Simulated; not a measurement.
# Zr on the Si site in Si₃N₄: how the atoms around it move

Zr on the Si site in Si₃N₄, a crystal with space group P6₃/m: charge state −1, in a supercell of 126 atoms whose total spin moment was set to 1 μB. The atoms were relaxed with PBEsol.

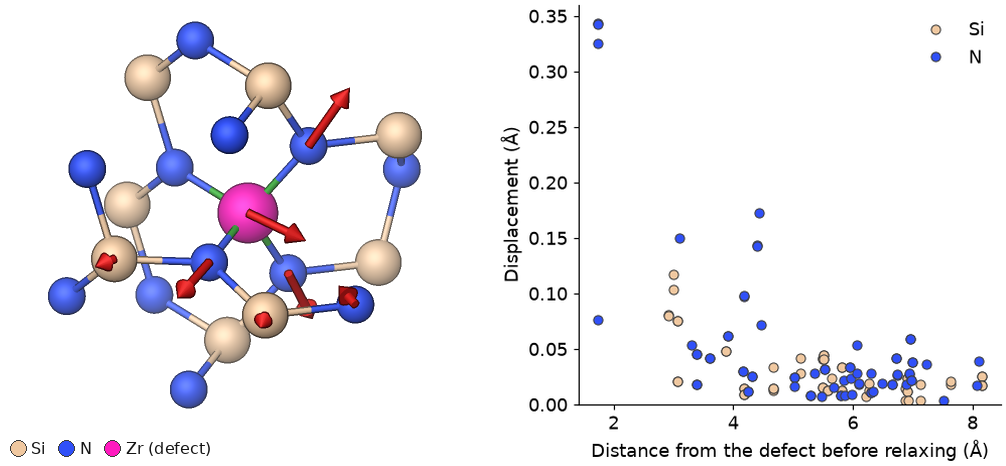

Left: the surroundings of the defect before relaxing, with arrows 4 times as long as the displacements. Right: how far each other atom moves.

The nearest neighbours of the Zr atom are four N. Their distance from it grows from 1.74 to 2.04 Å on average. They don't all do so alike: afterwards they lie between 1.99 and 2.12 Å away. Zr itself leaves the site's centre by 0.31 Å. The largest displacement of another atom is 0.34 Å; beyond 4.4 Å, half the shortest distance between a defect and its periodic image, no atom moves by more than 0.18 Å.

Run time: 6.6 min on 4 threads of Intel Xeon Platinum 8259CL at 2.50GHz (Skylake/Cascade Lake), shared host (relaxation of atoms, PBEsol, spin-polarised, ZrSi53N72, 126 atoms, charge -1, k-mesh 1×1×1, cutoff 420 eV).
